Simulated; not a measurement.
# SrTiO₃: single-point calculation

SrTiO₃ (Pm-3m, 5 atoms in the cell), computed with DFT, PBE, plane waves, PAW, Ueff = 8 eV on Ti d, no spin polarisation.

The structure derives from a Materials Project entry.

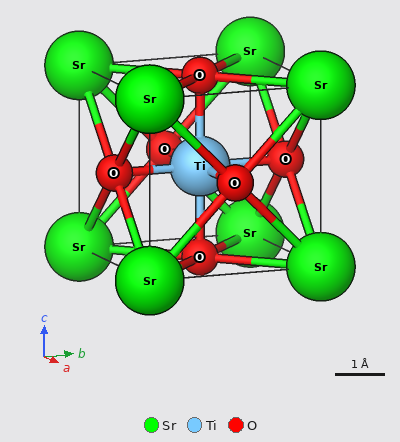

The structure (ball-and-stick view of the cell of the calculation, seen slightly off an axis). An atom can appear more than once, as a periodic image.

Summary

```csv
quantity,value
outcome,converged
space group (tolerance 0.01 Å),Pm-3m (221)
electrons treated,40
free energy,−7754.4656 eV
Fermi energy,11.817 eV
gap on the k-point mesh,2.38 eV
pressure,12.99 GPa
largest force (length of the vector),under 0.001 eV/Å
hardware,"1 thread of Arm Neoverse N1, 112 GiB of memory available, shared host"
wall time,9.3 s
peak memory,0.37 GiB
```

Notes

Settings chosen away from the usual ones: hamiltonian.hubbard set to {"sites": [{"species": "Ti", "l": "d", "u_eff": 8.0}], "double_counting": "amf"}. The cell is under a pressure of 13.0 GPa at this level, so it is not at its equilibrium volume.

Input
```yaml
crystal:
  lattice:
    - [3.8489662538, 0.0, 0.0]
    - [0.0, 3.8489662538, 0.0]
    - [0.0, 0.0, 3.8489662538]
  atoms:
    - { symbol: Sr, position: [0.0, 0.0, 0.0] }
    - { symbol: Ti, position: [0.5, 0.5, 0.5] }
    - { symbol: O, position: [0.5, 0.0, 0.5] }
    - { symbol: O, position: [0.5, 0.5, 0.0] }
    - { symbol: O, position: [0.0, 0.5, 0.5] }
basis:
  ecutwfc: 420
kpoints:
  mp_grid: { grid: [8, 8, 8] }
hamiltonian:
  xc: pbe
  hubbard: { sites: [{ species: Ti, l: d, u_eff: 8.0 }], double_counting: amf }
scf:
  occupations: { method: gaussian, width: 0.02 }
output:
  forces: true
  eigenvalues: true
  stress: true
```

Command:
```bash
dft run input.yaml --threads 1 --pin off --max-ram 2560MiB --backend cpu --events-out ev --progress --plain --runs-dir out
```

The program's output
```
Sr: projections on atomic orbitals take those of the free atom [Ar 3d10] 4s2 4p6 5s2, of charge +0.00 (hamiltonian.pseudopotentials.projection_atoms); the dataset's partial waves leave at most 2.8e-6 of an orbital's norm unspanned inside its sphere
Ti: projections on atomic orbitals take those of the free atom [Ne] 3s2 3p6 3d2 4s2, of charge +0.00 (hamiltonian.pseudopotentials.projection_atoms); the dataset's partial waves leave at most 4.1e-7 of an orbital's norm unspanned inside its sphere
O: projections on atomic orbitals take those of the free atom [He] 2s2 2p4, of charge +0.00 (hamiltonian.pseudopotentials.projection_atoms); the dataset's partial waves leave at most 1.9e-8 of an orbital's norm unspanned inside its sphere
Engine: dft, aarch64-unknown-linux-gnu
Pseudopotentials: kind: paw
Pseudopotential: Sr, paw, valence charge 10, recommended cutoff 420 eV (normal), Sr.paw
Pseudopotential: Ti, paw, valence charge 12, recommended cutoff 420 eV (normal), Ti.paw
Pseudopotential: O, paw, valence charge 6, recommended cutoff 420 eV (normal), O.paw
Functional definition: PBE
  parameter kappa = 0.804
  parameter beta = 0.06672455060314922
  exchange = pbe_x(kappa = kappa, mu = beta*pi^2/3)
  correlation = pbe_c(beta = beta)
Crystal: 5 atoms, lattice volume = 57.021 Å³
Basis set: ecut = 420 eV, 1141 PW (Γ), exchange–correlation on 54×54×54 points (8 copies of the dense FFT grid, shifted against one another)
Bands: 25, of which v1, the nominal top of the filled ones, is band 20 counted from 1 (19 counted from 0)
Symmetry: 48 space group operations
Space group: Pm-3m (ITA 221), of the structure as read, at distance tolerance 3.8e-5 Å
k-points: 35 of 512
Non-local potential: Sr, projectors of the file, l = 0: 3, l = 1: 2, l = 2: 2
Non-local potential: Ti, projectors of the file, l = 0: 3, l = 1: 2, l = 2: 3, l = 3: 1
Non-local potential: O, projectors of the file, l = 0: 2, l = 1: 2, l = 2: 1
PAW form: soft (Blöchl's): semilocal exchange-correlation on the pseudo side does not see the compensation charge
PAW one-centre angular grid: Sr, 110 points (default); XC on 64 Gauss nodes
PAW one-centre angular grid: Ti, 590 points (default); XC on 64 Gauss nodes
PAW one-centre angular grid: O, 110 points (default); XC on 64 Gauss nodes
Initial density: superposition of atomic densities (chi_scale 0.1, normalization cell, long waves kept (reshape's long-wave potential 0.00 eV rms))
Initial wavefunctions: pseudopotential atomic-orbital guess
Functional: x = pbe(κ = 0.804, μ = 0.2195149727645171), c = pbe(β = 0.06672455060314922)
SCF iter   1: F=—  HF=-7754.516540 eV  |F-HF|=—  |Δ(HF+E_count)|=         —  Δρ=5.14e-2  dr2=1.41e0  ethr=3.10e-3  ⟨swp⟩=7.4  Hψ=4597  notcnv=0
preconditioner: auto → Resta (q_TF=auto, 2.572 Å⁻¹)  ε∞=5.2  [insulator: Δε(μ)=2.341 eV  Ē_g=13.145 eV  σ=0.020 eV  W_gap=1.00  n_scr=18 (ndim 8)  ℏωp=26.9 eV  f_vac=0.000  D(μ)=0.00/eV (n_scr^D=0)  ε∞_Penn≈5.2]
SCF iter   2: F=—  HF=-7754.427133 eV  |F-HF|=—  |Δ(HF+E_count)|=   8.94e-2  Δρ=3.02e-2  dr2=3.92e-1  ethr=3.10e-3  ⟨swp⟩=2.2  Hψ=1366  notcnv=0  defer=35
SCF iter   3: F=—  HF=-7754.486711 eV  |F-HF|=—  |Δ(HF+E_count)|=   5.96e-2  Δρ=2.09e-2  dr2=2.51e-1  ethr=9.79e-4  ⟨swp⟩=2.5  Hψ=1665  notcnv=0  defer=35
SCF iter   4: F=—  HF=-7754.459196 eV  |F-HF|=—  |Δ(HF+E_count)|=   2.75e-2  Δρ=5.51e-3  dr2=7.54e-3  ethr=6.28e-4  ⟨swp⟩=2.4  Hψ=1447  notcnv=0  defer=35
SCF iter   5: F=—  HF=-7754.465356 eV  |F-HF|=—  |Δ(HF+E_count)|=   6.16e-3  Δρ=9.66e-4  dr2=3.52e-4  ethr=1.89e-5  ⟨swp⟩=2.2  Hψ=1665  notcnv=0  defer=35
SCF iter   6: F=—  HF=-7754.465562 eV  |F-HF|=—  |Δ(HF+E_count)|=   2.06e-4  Δρ=2.05e-4  dr2=1.60e-5  ethr=8.81e-7  ⟨swp⟩=2.0  Hψ=1649  notcnv=0  defer=35
SCF iter   7: F=—  HF=-7754.465599 eV  |F-HF|=—  |Δ(HF+E_count)|=   3.69e-5  Δρ=4.94e-5  dr2=1.16e-6  ethr=4.00e-8  ⟨swp⟩=2.0  Hψ=1340  notcnv=0  defer=35
SCF iter   8: F=—  HF=-7754.465601 eV  |F-HF|=—  |Δ(HF+E_count)|=   2.08e-6  Δρ=1.45e-5  dr2=1.33e-7  ethr=2.90e-9  ⟨swp⟩=2.0  Hψ=1360  notcnv=0  defer=35
SCF iter   9: F=-7754.465601 eV  HF=-7754.465601 eV  |F-HF|=1.84e-9  |Δ(HF+E_count)|=   9.84e-8  Δρ=3.23e-6  dr2=5.54e-9  ethr=2.50e-10  ⟨swp⟩=10.9  Hψ=3991  notcnv=0
SCF 1 converged in 9 iterations: F = -7754.465601 eV  dr2 = 5.54e-9
  greatest PAW one-centre occupation: 0.999 electrons in one spin orbital (limit 2), on the Ti atom at site 1 (counted from 0), in its partial waves of l = 0
```

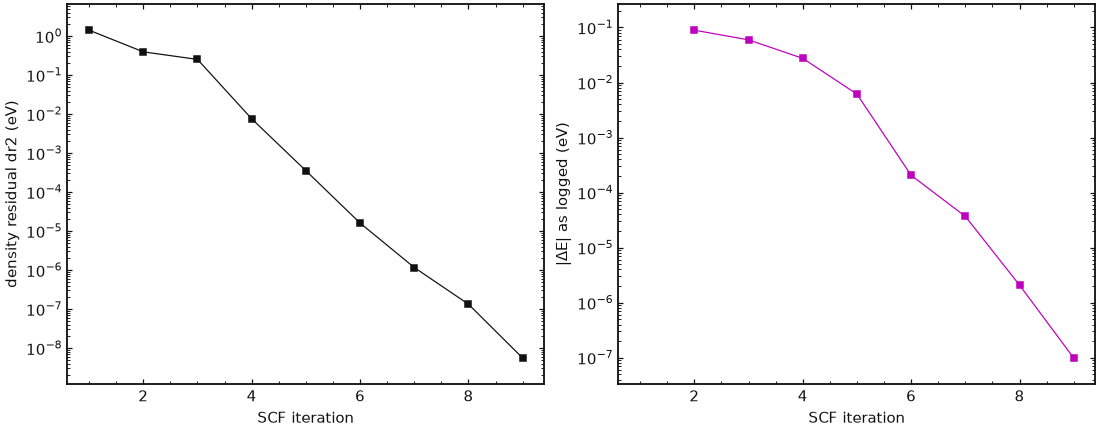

Convergence of the self-consistent field: density residual dr2 and size of the energy change against the SCF iteration. The residual falls at every step.

```
SCF converged after 9 iterations
Free energy (F): -7754.465601 eV
Harris-Foulkes:  -7754.465601 eV  (|F-HF|=1.84e-9)
Internal energy: -7754.465601 eV  (E = F + TS)
E sigma→0 (E₀):  -7754.465601 eV
Fermi energy:    11.816756 eV
--- Per-component energies (eV) ---
  E_band       = -180.067132
  E_kinetic    = 1053.881126
  E_local      = -2329.140841  (includes V_loc(G=0)·N_el)
  E_nonlocal   = 348.609014
  E_hartree    = 818.349901
  E_xc         = -497.978551
  E_vxc        = -574.319112  (∫ρ·V_xc dr)
  E_hubbard    = -0.190484  (on-site DFT+U / exact-exchange correction)
  E_vhub       = -0.380967  (the Hubbard potential's part of the band-sum identity)
  E_paw        = -4214.609186  (= ΣΔE_a)
  E_vpaw       = -315.424683  (= ΣTr[D̂ρ^β])
  E_aug_tail   = 0.007612  (compensation charges beyond the density's cutoff)
  E_ewald      = -2933.394191
  E_smearing   = -0.000000  (= −TS)
  E_closure    = 0.000000  (closes the sum)
  Σ components = -7754.465601   (vs F -7754.465601, Δ=0.00e0)
DFT+U double counting: amf (around mean field; hamiltonian.hubbard.double_counting)
--- Forces (eV/Å), atoms counted from 1 ---
  atom   1  Sr    -0.00000000     0.00000000    -0.00000000
  atom   2  Ti    -0.00000000     0.00000000     0.00000000
  atom   3  O     -0.00000000    -0.00000000     0.00000000
  atom   4  O      0.00000000    -0.00000000     0.00000000
  atom   5  O      0.00000000     0.00000000    -0.00000000
  max |Σ_I F_I| component: 1.96e-29 eV/Å
--- Stress (GPa, compression-positive) ---
       12.992592       0.000000       0.000000
        0.000000      12.992592       0.000000
        0.000000       0.000000      12.992592
  P = ⅓ Tr σ = 12.9926 GPa (129.926 kbar)
--- Band table (eV; the first three rows and the last of 35) ---
  k-point 0: bands = ["-45.6115", "-21.9436", "-21.9105", "-21.9105", "-21.9105", "-6.9573", "-6.0504", "-6.0504", "-3.9559", "-3.9559", "-3.9559", "7.7743", "7.7743", "7.7743", "9.3807", "9.3807", "9.3807", "10.2923", "10.2923", "10.2923", "13.0055", "13.0055", "13.0055", "14.7207", "14.7207"]
  k-point 1: bands = ["-45.6113", "-21.9849", "-21.9100", "-21.9100", "-21.8777", "-6.9656", "-6.0433", "-6.0353", "-3.9473", "-3.9473", "-3.8459", "7.5345", "7.7601", "7.7601", "9.1905", "9.1905", "9.2338", "9.7673", "10.1976", "10.1976", "13.0327", "13.3489", "13.3489", "14.7209", "15.2564"]
  k-point 2: bands = ["-45.6109", "-22.0398", "-21.9086", "-21.9086", "-21.8428", "-7.0518", "-6.0259", "-5.8895", "-3.9264", "-3.9264", "-3.6105", "6.9149", "7.7279", "7.7279", "8.7776", "8.7776", "8.8797", "8.9124", "10.0449", "10.0449", "13.1005", "14.0716", "14.0716", "14.7206", "16.2021"]
  k-point 34: bands = ["-45.6066", "-21.9896", "-21.9896", "-21.9896", "-21.8673", "-5.4945", "-5.4945", "-5.4945", "-4.2637", "-4.2637", "-4.2637", "5.8936", "5.9929", "5.9929", "6.8881", "6.8881", "6.8881", "10.6280", "10.6280", "10.6280", "15.6961", "15.6961", "15.6961", "17.7826", "17.7826"]
Occupation matrices written to [file]
```

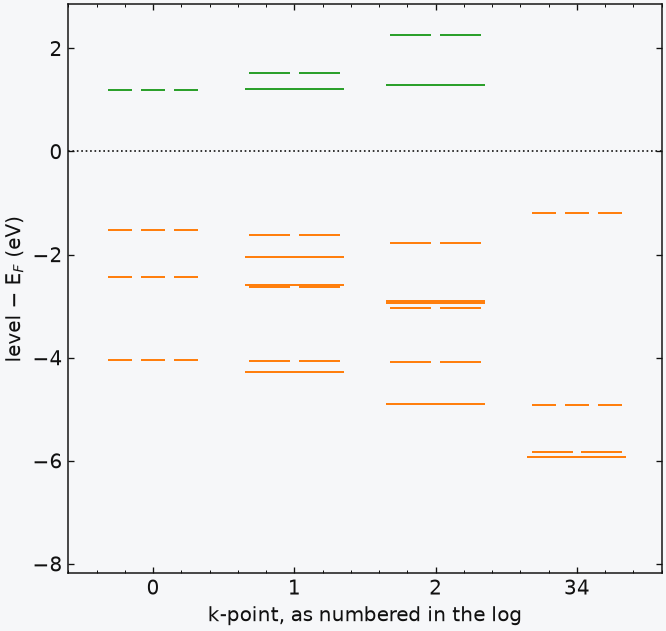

Kohn–Sham levels near the Fermi level (dotted) at the few k-points that the log prints; levels within 0.02 eV of each other stand side by side. Among these points the highest filled and lowest empty levels are 2.38 eV apart, which is the gap on the mesh.
